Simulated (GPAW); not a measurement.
# Cs2O (R-3m): G0W0 with GPAW, start to end

Aim: the G0W0 gap of Cs2O (R-3m) on LDA, step by step.

Calculated with GPAW 26.7.0; LDA and many-body steps on it, plane waves.

**1. The starting structure**

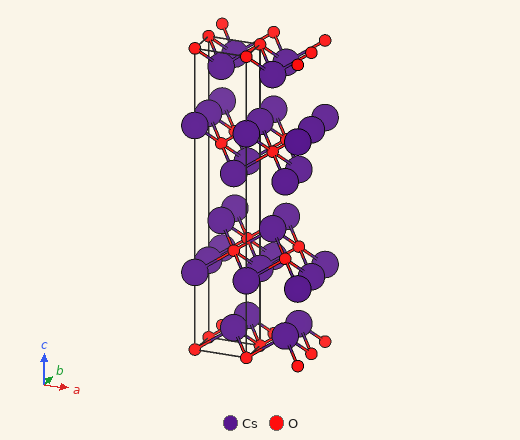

The starting structure, seen slightly off an axis (caesium purple, oxygen red). 2×2×1 cells are drawn. This picture shows the conventional cell, with its axes. Bonds to atoms that aren't drawn are left out. Some periodic images of atoms are drawn too.

As a file:

```
Cs O
1.0
     2.12800    1.22860    6.33000
    -2.12800    1.22860    6.33000
     0.00000   -2.45720    6.33000
Cs O
2 1
Cartesian
  0.0000 0.0000 4.8614
  0.0000 0.0000 14.1286
  0.0000 0.0000 0.0000
```

The cell and positions come from the Crystallography Open Database and are kept as given unless a step says otherwise. Spin-orbit coupling is left out unless a step names it.

**2. Ground state**

This step: GPAW 26.7.0; DFT, LDA, plane waves, PAW.

The ground-state density comes first.

The input, run.py:

```python
import json
import numpy as np
from gpaw.mpi import world
from ase import Atoms
from gpaw import GPAW, PW, FermiDirac

atoms = Atoms(['Cs', 'Cs', 'O'],
    cell=[[2.1280000000, 1.2286013728, 6.3300000000],
      [-2.1280000000, 1.2286013728, 6.3300000000],
      [0.0000000000, -2.4572027457, 6.3300000000]],
    scaled_positions=[[0.2560000000, 0.2560000000, 0.2560000000],
      [0.7440000000, 0.7440000000, 0.7440000000],
      [0.0000000000, 0.0000000000, 0.0000000000]],
    pbc=(True, True, True))
calc = GPAW(mode=PW(600),
    xc='LDA',
    kpts={'size': (6, 6, 6), 'gamma': True},
    occupations=FermiDirac(0.001),
    nbands=-7,
    convergence={'density': 1e-6, 'bands': -3},
    maxiter=100,
    txt='gs.txt')
atoms.calc = calc
res = {'energy': atoms.get_potential_energy()}
kpts = calc.get_ibz_k_points()
res['kpts'] = kpts
res['eigenvalues'] = [calc.get_eigenvalues(kpt=k) for k in range(len(kpts))]
res['n_electrons'] = calc.get_number_of_electrons()
calc.write('gs.gpw')

if world.rank == 0:
    with open('result.json', 'w') as f:
        json.dump(res, f, default=lambda x: x.tolist())
```

Command:

```console
> mpirun -n 4 gpaw python run.py
```

Numbers of over 12 decimals in the logs are rounded to 6 here.

The log of the run:

```text
__  _  _
 | _ |_)|_||  |
 |__||  | ||/\| - 26.7.0

Input parameters:
  mode=PW(ecut=600.0),
  convergence={'density': 1e-06, 'bands': -3},
  kpts=MonkhorstPack(size=(6, 6, 6), gamma=True),
  maxiter=100,
  nbands=-7,
  occupations=Occupations(name='fermi-dirac', width=0.001, fixmagmom=False),
  xc=XC(name='LDA')
  [... matrices ...]
Diagonalizing LCAO Hamiltonian
Converting LCAO to pw mode

       Cs

       Cs

       O

Atoms  # Å, Bohr magnetons
|   | symbol |         x |         y |         z |    initial magnetic moments |
| 0 |     Cs | -0.000000 | -0.000000 |  4.861440 | ( 0.0000,  0.0000,  0.0000) |
| 1 |     Cs | -0.000000 | -0.000000 | 14.128560 | ( 0.0000,  0.0000,  0.0000) |
| 2 |      O |  0.000000 |  0.000000 |  0.000000 | ( 0.0000,  0.0000,  0.0000) |

Unit cell  # Å
| periodic |         x |         y |        z |  lengths |    angles |
|      yes |  2.128000 |  1.228601 | 6.330000 | 6.790195 | 36.527664 |
|      yes | -2.128000 |  1.228601 | 6.330000 | 6.790195 | 36.527664 |
|      yes |  0.000000 | -2.457203 | 6.330000 | 6.790195 | 36.527664 |

Number of symmetries: 12
Symmetry operations  # r_c * U_cc + t_c -> r_c
|    | kind |            matrix            |
|  0 |  E   |  1, 0, 0,  0, 1, 0,  0, 0, 1 |
|  1 |  σ   |  1, 0, 0,  0, 0, 1,  0, 1, 0 |
|  2 |  σ   |  0, 1, 0,  1, 0, 0,  0, 0, 1 |
|  3 |  C3  |  0, 1, 0,  0, 0, 1,  1, 0, 0 |
|  4 |  C3  |  0, 0, 1,  1, 0, 0,  0, 1, 0 |
|  5 |  σ   |  0, 0, 1,  0, 1, 0,  1, 0, 0 |
|  6 |  C2  |  0, 0,-1,  0,-1, 0, -1, 0, 0 |
|  7 |  S6  |  0, 0,-1, -1, 0, 0,  0,-1, 0 |
|  8 |  S6  |  0,-1, 0,  0, 0,-1, -1, 0, 0 |
|  9 |  C2  |  0,-1, 0, -1, 0, 0,  0, 0,-1 |
| 10 |  C2  | -1, 0, 0,  0, 0,-1,  0,-1, 0 |
| 11 |  i   | -1, 0, 0,  0,-1, 0,  0, 0,-1 |

BZ-sampling:
  Number of BZ points: 216
  Number of IBZ points: 32

  Monkhorst-Pack size: [6, 6, 6]
  Monkhorst-Pack shift: [0.083333, 0.083333, 0.083333]

K-points  # in reciprocal-cell coordinates
|     |                                coordinates |     weight |
|   0 | (  0.00000000,   0.00000000,   0.00000000) | 0.00462963 |
|   1 | (  0.16666667,   0.00000000,  -0.16666667) | 0.02777778 |
|   2 | (  0.16666667,   0.00000000,   0.00000000) | 0.02777778 |
|   3 | (  0.16666667,   0.16666667,  -0.16666667) | 0.02777778 |
|   4 | (  0.16666667,   0.16666667,   0.00000000) | 0.02777778 |
|   5 | (  0.16666667,   0.16666667,   0.16666667) | 0.00925926 |
|   6 | (  0.33333333,  -0.16666667,  -0.16666667) | 0.02777778 |
|   7 | (  0.33333333,   0.00000000,  -0.33333333) | 0.02777778 |
|   8 | (  0.33333333,   0.00000000,  -0.16666667) | 0.05555556 |
|   9 | (  0.33333333,   0.00000000,   0.00000000) | 0.02777778 |
| ... |                                            |            |
|  31 | (  0.50000000,   0.50000000,   0.50000000) | 0.00462963 |

Plane wave coefficients: 3349
Cutoff: 600.0 eV

Spin-components: 1 (collinear spins)
Bands:           19
Projectors:      15
Spin-degeneracy: 2
Datatype:        complex128

  Storage: CPU
  Wave functions: 32_345_600 bytes (8_086_400 per core)
  Projectors: 37_452_800 bytes (9_363_200 per core)
  [... matrices ...]
Parallelization:
  kpt:    4
  domain: 1
  band:   1

Density:
  Valence electrons: 24.0
  Components: 1
  Grid points: [40 40 40]
  Charge: 0.0  # |e|

Potential:
  Grid points: [40 40 40]

species:
  Cs:
    name:    Caesium
    Z:       55.0
    valence: 9
    core:    46
    charge:  0.0  # [|e|]
    compensation charges:
      type: gauss
      rc: 0.33  # [Å]
      lmax: 2
    cutoffs:
      filter: 2.06  # [Å]
      core: 2.51  # [Å]
    projectors
    | kind |    occ | energy [eV] | rcut [Å] |
    |   5s |  2.000 |     -26.872 |    1.164 |
    |   6s |  1.000 |      -2.224 |    1.164 |
    |   5p |  6.000 |     -13.611 |    1.058 |
    |    p |        |      13.601 |    1.058 |
    |    d |        |       0.000 |    1.058 |

    Using partial waves for Cs as LCAO basis

  O:
    name:    Oxygen
    Z:       8.0
    valence: 6
    core:    2
    charge:  0.0  # [|e|]
    compensation charges:
      type: gauss
      rc: 0.21  # [Å]
      lmax: 2
    cutoffs:
      filter: 1.17  # [Å]
      core: 0.83  # [Å]
    projectors
    | kind |    occ | energy [eV] | rcut [Å] |
    |   2s |  2.000 |     -23.752 |    0.688 |
    |   2p |  4.000 |      -9.195 |    0.598 |
    |    s |        |       3.459 |    0.688 |
    |    p |        |      18.016 |    0.598 |
    |    d |        |       0.000 |    0.619 |

    Using partial waves for O as LCAO basis

Reference energy: -425296.438600  # eV

eigensolver:
  PPCG
  Converge bands: -3
  niter=2

density mixing:
  MSR1-Mixer
  Pratt-step length: 0.05
  Maximum mixing coefficient: 0.75
  Old densities: 10
  SVD Regularization: 0.005
  Good broyden scale: 1.0
  Trust region scale: 1.0
  Backstep threshold: 4.0
  History deletion threshold: 6.0
  Fourier metric: weight=20.0, sigma=0.015

occupation numbers:
  Fermi-Dirac:
    width: 0.0010  # eV

poisson solver:
  ecut: 4800.0  # eV

xc functional:
  name: None

Initialization done in: 1.336 s

convergence criteria:
- Maximum integral of absolute [dens]ity change: 1e-06 electrons / valence electron
- Maximum [total energy] change in last 3 cyles: 0.0005 eV / valence electron
- Maximum integral of absolute [eigenst]ate change: 4e-08 eV^2 / valence electron
maximum number of iterations: 100

SCF iterations
|iter     |     time |      energy | eigst |  dens |
|iter:   1|  |  -15.202180 | +1.30 |       |
|iter:   2|  |  -14.007357 | +0.27 | -0.93 |
|iter:   3|  |  -11.491821 | -0.54 | -0.98 |
|iter:   4|  |  -11.267576 | -1.34 | -1.26 |
|iter:   5|  |  -11.223038 | -1.59 | -1.53 |
|iter:   6|  |  -11.187887 | -2.14 | -1.81 |
|iter:   7|  |  -11.183424 | -2.71 | -2.21 |
|iter:   8|  |  -11.183304c| -3.27 | -2.84 |
|iter:   9|  |  -11.183284c| -4.15 | -3.47 |
|iter:  10|  |  -11.183284c| -5.27 | -4.17 |
|iter:  11|  |  -11.183284c| -6.00 | -4.86 |
|iter:  12|  |  -11.183284c| -7.19 | -5.20 |
|iter:  13|  |  -11.183284c| -8.38c| -5.92 |
|iter:  14|  |  -11.183284c| -8.81c| -6.66c|

Converged in 14 steps
SCF loop duration: 21.371 s (1.526 s/step)
Energy contributions relative to reference atoms: (reference = -425296.438600)
  [... matrices ...]
Energy contributions:
  Kinetic:           4.945961
  Coulomb:          -1.084693
  Zero:              0.097361
  External:          0.000000
  Xc:              -15.141913
  Entropy:          -0.000000
  Spinorbit:         0.000000
  ----------------------------
  Free energy:     -11.183284
  Extrapolated:    -11.183284

dipole moment: (0.000000, 0.000000, -53.346775)  # |e|*Ang

Fermi level: 5.719
Eigenvalues  # (at kpt = [0.000, 0.000, 0.000])
| band index |      eig [eV] | occ [0-2] |
|          0 |       -16.442 |     2.000 |
|        ... |               |           |
|          4 |        -2.716 |     2.000 |
|          5 |        -2.716 |     2.000 |
|          6 |        -2.458 |     2.000 |
|          7 |        -2.458 |     2.000 |
|          8 |        -2.301 |     2.000 |
|          9 |         4.155 |     2.000 |
|         10 |         4.502 |     2.000 |
|         11 |         4.502 |     2.000 |
|         12 |         6.078 |     0.000 |
|         13 |         8.677 |     0.000 |
|         14 |         9.836 |     0.000 |
|         15 |         9.836 |     0.000 |
|         16 |        11.026 |     0.000 |
|         17 |        11.135 |     0.000 |
|         18 |        11.135 |     0.000 |

Gap: 0.945 eV
Transition (v -> c):
  (s=0, k=19, n=11, [0.50, 0.00, 0.00]) -> (s=0, k=0, n=12, [0.00, 0.00, 0.00])
Direct/indirect transitions are different
Direct gap: 1.576 eV
Transition at: (s=0, k=0, n=11, [0.00, 0.00, 0.00])
# Writing to gs.gpw (mode='')
  [... matrices ...]
```

Run time: 24 s. Hardware: 4 MPI ranks of Arm Neoverse V1, shared host; peak memory 0.9 GiB.

This step gave:

```
total energy               : -11.18 eV
gap                        : 0.9453 eV
k of the valence top       : 0.5, 0, 0
k of the conduction bottom : 0, 0, 0
least direct gap           : 1.576 eV
```

The gap is indirect, with the least direct gap 0.63 eV higher.

**3. Empty states on the mesh, 4×4×4 mesh, 235 bands**

The sums over transitions need many empty states on a uniform mesh; this step solves for them.

The input, run.py:

```python
import json
import numpy as np
from gpaw.mpi import world
from gpaw import GPAW

calc = GPAW('gs.gpw').fixed_density(kpts={'size': (4, 4, 4), 'gamma': True},
    nbands=274,
    convergence={'bands': 235},
    txt='nscf.txt')
calc.write('full.gpw', mode='all')
res = {}
kpts = calc.get_ibz_k_points()
res['kpts'] = kpts
res['eigenvalues'] = [calc.get_eigenvalues(kpt=k) for k in range(len(kpts))]
res['n_electrons'] = calc.get_number_of_electrons()

if world.rank == 0:
    with open('result.json', 'w') as f:
        json.dump(res, f, default=lambda x: x.tolist())
```

Command:

```console
> mpirun -n 4 gpaw python run.py
```

The log of the run:

```text
Diagonalizing LCAO Hamiltonian
Converting LCAO to pw mode
convergence criteria:
- Maximum integral of absolute [eigenst]ate change: 4e-08 eV^2 / valence electron
maximum number of iterations: 100

SCF iterations
|iter     |     time |      energy | eigst |  dens |
|iter:   1|  |             | +4.66 |       |
|iter:   2|  |             | +3.51 |       |
|iter:   3|  |             | +2.44 |       |
[...]
|iter:  15|  |             | -6.81 |       |
|iter:  16|  |             | -7.17 |       |
|iter:  17|  |             | -7.46c|       |
SCF steps: 17
  __  _  _
 | _ |_)|_||  |
 |__||  | ||/\| - 26.7.0

Input parameters:
  mode=PW(ecut=600.0),
  convergence={'bands': 235},
  gpts=array([40, 40, 40]),
  kpts=MonkhorstPack(size=(4, 4, 4), gamma=True),
  maxiter=100,
  nbands=274,
  occupations=Occupations(name='fermi-dirac', width=0.001, fixmagmom=False),
  parallel={},
  xc=XC(name='LDA')
# Writing to full.gpw (mode='all')
  [... matrices ...]

timing:  # [seconds]
  Total: 0.071  # ━━━━━━━━━━━━━━━━━━━━━━━━━━━━━━━━━━━━━━━━━━━━━━━━━━━━━━━━━━━
```

It took 3.8 min on 4 MPI ranks; peak memory 1.3 GiB.

Numbers from this step:

| Item | Value |
| --- | --- |
| gap | 0.9453 eV |
| k of the valence top | 0.5, 0, 0 |
| k of the conduction bottom | 0, 0, 0 |
| least direct gap | 1.576 eV |
| k points computed | 13 |
| lowest point of the top converged band, above the valence top | 89.6274 eV |

On this mesh the gap is 0.945 eV.

**4. Screening and self-energy, 4×4×4 mesh, 104 bands, screening to 60 eV**

G0W0 replaces the xc potential by the self-energy, built once from these orbitals. Only a window of levels is corrected, while the sums run over the empty bands that the input names.

This step: G0W0 on LDA, plane waves, PAW.

The input, run.py:

```python
import json
import numpy as np
from gpaw.mpi import world
from gpaw.response.g0w0 import G0W0

gw = G0W0('full.gpw',
    filename='gw',
    kpts=[0, 6],
    bands=(10, 14),
    ecut=60,
    nbands=104,
    integrate_gamma='WS',
    ppa=True)
gw.calculate()
res = {mode: {k: v for k, v in r.items() if k != 'sigma_eskwn'}
       for mode, r in gw.all_results.items()}

if world.rank == 0:
    with open('result.json', 'w') as f:
        json.dump(res, f, default=lambda x: x.tolist())
```

Command:

```console
> mpirun -n 4 gpaw python run.py
```

The log of the run:

```text
Using integrator: PointIntegrator
FrequencyGridDescriptor(from 0.000+0.000j to 0.000+27.211j eV, 2 points)
Nonperiodic BCs:  [False False False]
Using integrator: PointIntegrator
FrequencyGridDescriptor(from 0.000+0.000j to 0.000+27.211j eV, 2 points)
Nonperiodic BCs:  [False False False]
  ___  _ _ _
 |   || | | |
 | | || | | |
 |__ ||_____|
 |___|

BZ k-points: Symmetries present (total): 12

  [... matrices ...]
64 k-points: 4 x 4 x 4 Monkhorst-Pack grid + [1/8,1/8,1/8]
13 k-points in the irreducible part of the Brillouin zone
       k-points in crystal coordinates                weights
   0:     0.00000000    0.00000000    0.00000000          1/64
   1:     0.25000000    0.00000000   -0.25000000          6/64
   2:     0.25000000    0.00000000    0.00000000          6/64
   3:     0.25000000    0.25000000   -0.25000000          6/64
   4:     0.25000000    0.25000000    0.00000000          6/64
   5:     0.25000000    0.25000000    0.25000000          2/64
   6:     0.50000000    0.00000000    0.00000000          3/64
   7:     0.50000000    0.25000000   -0.25000000          6/64
   8:     0.50000000    0.25000000    0.00000000         12/64
   9:     0.50000000    0.25000000    0.25000000          6/64
          ...
  12:     0.50000000    0.50000000    0.50000000          1/64

Distributing spins, k-points and bands (1 x 2 x 4) over 4 processes
Number of blocks: 1

Quasi particle states:
k-points (IBZ indices): [0, 6]
Band range: (10, 14)
  [... matrices ...]
Computational parameters:
Plane wave cut-off: 60 eV
Number of bands: 104
Coulomb cutoff: None
Broadening: 0.1 eV

fxc modes: GW
Kernel: RPA
Using Godby-Needs plasmon-pole approximation:
  Fitting energy: i*E0, E0 = 1.000 Hartree
Summing all q:

Calculating screened Coulomb potential
No Coulomb truncation
FrequencyGridDescriptor(from 0.000+0.000j to 0.000+27.211j eV, 2 points)
Removing empty qpoint cache files...

Calculating chi0 body with:
    Ground state adapter containing:
    Number of spins: 1
    Number of kpoints: 64
    Number of irreducible kpoints: 13
    Number of completely occupied states: 12
    Number of partially occupied states: 12
    Occupied states memory: 11.71875 M / cpu

    Linear response parametrization:
    q_c: [0.0, 0.0, 0.0]
    Number of frequency points: 2
    Planewave cutoff: 60.0
    Number of bands: 104
    Number of planewaves: 103
    Broadening (eta): 1e-06
    comm.size: 4
    kncomm.size: 4
    blockcomm.size: 1

    Memory estimate of potentially large arrays:
        chi0_wGG: 0.323761 M / cpu
Integrating chi0 body.

Symmetries of q_c:
    Direct symmetries (Uq -> q): 12
    Indirect symmetries (TUq -> q): 0
In total 12 allowed symmetries.

  [... matrices ...]
13 groups of equivalent kpoints. 79.6875% reduction.

Integral kind: response function
Integrating chi0 head and wings.

Symmetries of q_c:
    Direct symmetries (Uq -> q): 12
    Indirect symmetries (TUq -> q): 0
In total 12 allowed symmetries.

  [... matrices ...]
13 groups of equivalent kpoints. 79.6875% reduction.

Integral kind: response function wings

Calculating chi0 body with:
    Ground state adapter containing:
    Number of spins: 1
    Number of kpoints: 64
    Number of irreducible kpoints: 13
    Number of completely occupied states: 12
    Number of partially occupied states: 12
    Occupied states memory: 11.71875 M / cpu

    Linear response parametrization:
[... the further q-points ...]

Results:
f:      Occupation numbers
eps:     KS-eigenvalues [eV]
vxc:     KS vxc [eV]
exx:     Exact exchange [eV]
sigma:   Self-energies [eV]
dsigma:  Self-energy derivatives
Z:       Renormalization factors
qp:      QP-energies [eV]

k-point 0 (0): (0.000, 0.000, 0.000)                GW
band       f     eps     vxc     exx   sigma  dsigma       Z      qp
                                                                   GW
  10   1.000   4.502 -17.801 -22.489   4.549  -0.366   0.732   4.401
  11   1.000   4.502 -17.801 -22.489   4.549  -0.366   0.732   4.401
  12   0.000   6.078  -8.881  -4.831  -3.235  -0.189   0.841   6.764
  13   0.000   8.677 -12.075  -8.025  -2.756  -0.236   0.809   9.724

k-point 1 (6): (0.500, 0.000, 0.000)                GW
band       f     eps     vxc     exx   sigma  dsigma       Z      qp
                                                                   GW
  10   1.000   4.884 -18.752 -23.384   4.576  -0.358   0.736   4.843
  11   1.000   5.133 -19.029 -23.433   4.402  -0.349   0.741   5.132
  12   0.000   8.026  -9.709  -5.662  -3.123  -0.204   0.831   8.794
  13   0.000   8.347  -9.430  -4.841  -3.500  -0.197   0.836   9.257
```

The job ended after 3 min (4 MPI ranks; peak memory 2.2 GiB).

This step gave:

```
G0W0 gap on the points computed              : 1.632 eV
least direct G0W0 gap on the computed points : 2.363 eV
Z at the valence top                         : 0.7414
Z at the conduction bottom                   : 0.8412
starting gap on the mesh                     : 0.9453 eV
k of the valence top                         : 0.5, 0, 0
k of the conduction bottom                   : 0, 0, 0
```

The gap on the mesh goes from 0.95 eV to 1.63 eV, a correction of +0.69 eV.

Limits: finite bands, cutoff and mesh; no spin-orbit coupling. v1 is the top filled band, c1 the lowest empty one. Levels before and after the correction, in eV, zero at the valence-band top of each column:

```tsv
	conduction bottom	valence top
Kohn-Sham	0.95	0.00
G0W0	1.63	0.00
```

```tsv
	level	energy (eV)
Kohn-Sham	Γ v2-v1	-0.631
Kohn-Sham	Γ c1	0.945
Kohn-Sham	Γ c2	3.544
Kohn-Sham	(0.5 0 0) v2	-0.249
Kohn-Sham	(0.5 0 0) v1	0.000
Kohn-Sham	(0.5 0 0) c1	2.893
Kohn-Sham	(0.5 0 0) c2	3.214
G0W0	Γ v2-v1	-0.731
G0W0	Γ c1	1.632
G0W0	Γ c2	4.592
G0W0	(0.5 0 0) v2	-0.289
G0W0	(0.5 0 0) v1	0.000
G0W0	(0.5 0 0) c1	3.662
G0W0	(0.5 0 0) c2	4.126
```

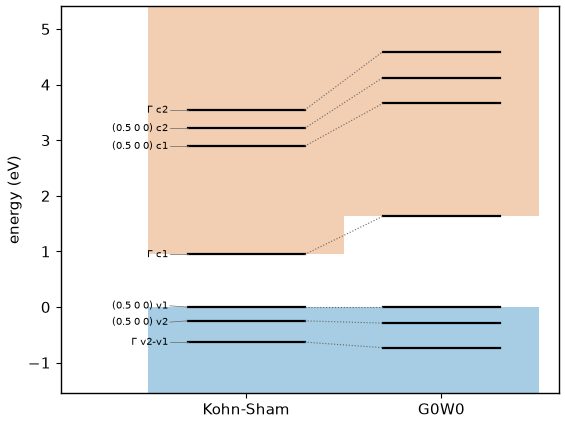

Levels before and after the correction. Shaded: valence and conduction bands.

**5. Where the time went**

Times are wall times on 4 MPI ranks of Arm Neoverse V1, shared host, good to a factor of about two.

```tsv
step	time	share	memory (GiB)
ground state	24 s	6 %	0.9
empty states on the mesh	3.8 min	53 %	1.3
screening and self-energy	3 min	41 %	2.2
```

**6. Summary of results**

| Item | Value |
| --- | --- |
| LDA gap | 0.95 eV, indirect |
| G0W0 gap on the mesh | 1.63 eV |
| GW settings | 4×4×4 mesh, 104 bands, screening to 60 eV, Godby-Needs plasmon pole |
| known limits | not at the basis limit; no spin-orbit coupling |

G0W0 moves the gap on the mesh from 0.95 eV to 1.63 eV (+0.69 eV), with Z of 0.74 and 0.84 at the edges. Only 2 of the mesh's irreducible points were corrected, so a valley elsewhere could overtake. Bands and cutoff are finite, so the gap is not at the basis limit. The miss can reach some tenths of an eV and take either sign; the mesh is an error of its own. These stock PAW sets were not made for GW. In the G0W0 run levels were corrected at 2 k points alone, so a gap called «on the mesh» is the least over those, and an edge elsewhere would be missed. The many-body steps are scalar-relativistic: spin-orbit coupling is not in them.

[Paths, hosts, dates, memory and timing lines, banners, echoed tables and standing remarks are left out of the program output.]

[Logs are printed without paths, hosts, clocks, repeated set-up lines and the standing remarks that a program may print on its own settings, such as how far it seeks lower states.]

[Runs of the session that timed out or met a known fault of the program may be left out.]

[Hosts, paths, dates, database ids (printed as entryN), source tags and the programs' standing remarks are cut or masked in the printed files.]
